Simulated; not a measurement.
# Soft modes of TlSe

TlSe (space group Pm3̄m, No. 221), a = 3.652 Å. The phonons were computed with PBEsol by density-functional perturbation theory on 4 × 4 × 4 wavevectors, at the computed lattice constants.

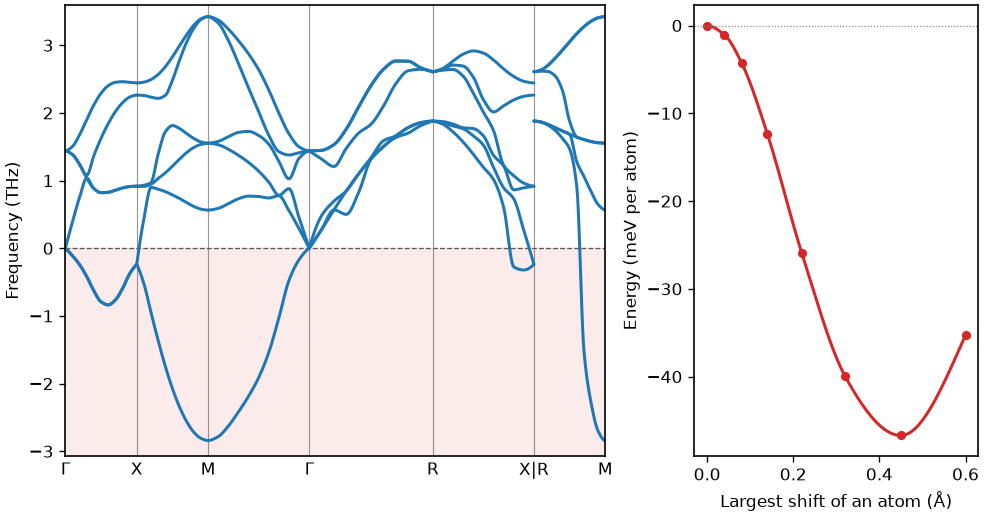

What lies below zero in the plot are imaginary frequencies. Two branches dip below zero; the softest mode has 2.84i THz, at M. In the harmonic approximation the energy therefore falls when the atoms are displaced along that mode, so this structure of TlSe isn't a minimum of the energy with PBEsol. In it Se has 100 % of the kinetic energy. The right-hand panel shows the energy as the atoms are moved along this pattern in the fixed cell: it falls to −46.7 meV per atom at a shift of about 0.45 Å and then rises again, one side of a double well. Interpolated over the whole Brillouin zone, roughly 12 % of the modes are imaginary. Whether the structure survives at higher temperature isn't settled by this: that takes anharmonic calculations.

Whether TlSe takes this structure at room conditions isn't tested here.

The run (DFPT phonons, PBEsol, TlSe, 2 atoms, k-mesh 12×12×12, cutoff 420 eV, q-mesh 4×4×4) took 7.8 min on 4 threads of Arm Neoverse V1, shared host.
